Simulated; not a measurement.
# A sum rule for CuI

Marshite (CuI) in the cubic space group F4̄3m, a = 6.063 Å. The response was computed with r²SCAN, for independent particles, on a mesh of 8 × 8 × 8 k-points, with Gaussian lines of 0.25 eV full width.

By the Kramers–Kronig relation, ε₂ at all energies fixes ε₁ at zero, which with the ions held still is ε∞.

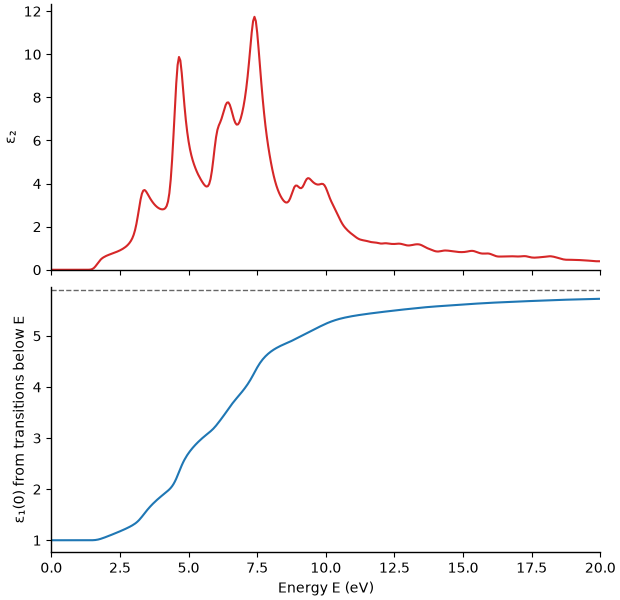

The lower curve adds up the transitions by ε₁(0) = 1 + (2/π) ∫ ε₂(E)/E dE, from zero to the energy on the axis. The dashed line marks where the run's own curve of ε₁ starts, 5.90. Half of what exceeds 1 is reached at 6.3 eV; transitions above 8 eV add 1.21. The integral ends at 5.73, so a small part comes from transitions beyond the plot. Weighted with E instead of 1/E, the same integral counts electrons: up to 20 eV it comes to 9.9 electrons for each CuI.

Without local fields ε∞ as a rule comes out larger than with them. The attraction between electron and hole is left out; it would move strength to lower energies. Two errors of the gap work against each other: r²SCAN as a rule makes it too small, and leaving out spin–orbit coupling, which is sizeable for I, as a rule makes it too large.

Cost of the run (SCF and optical response, r2SCAN, CuI, 2 atoms, k-mesh 6×6×6, cutoff 500 eV, dense mesh 8×8×8): 22 s of wall time on 4 threads of Arm Neoverse V1, shared host.
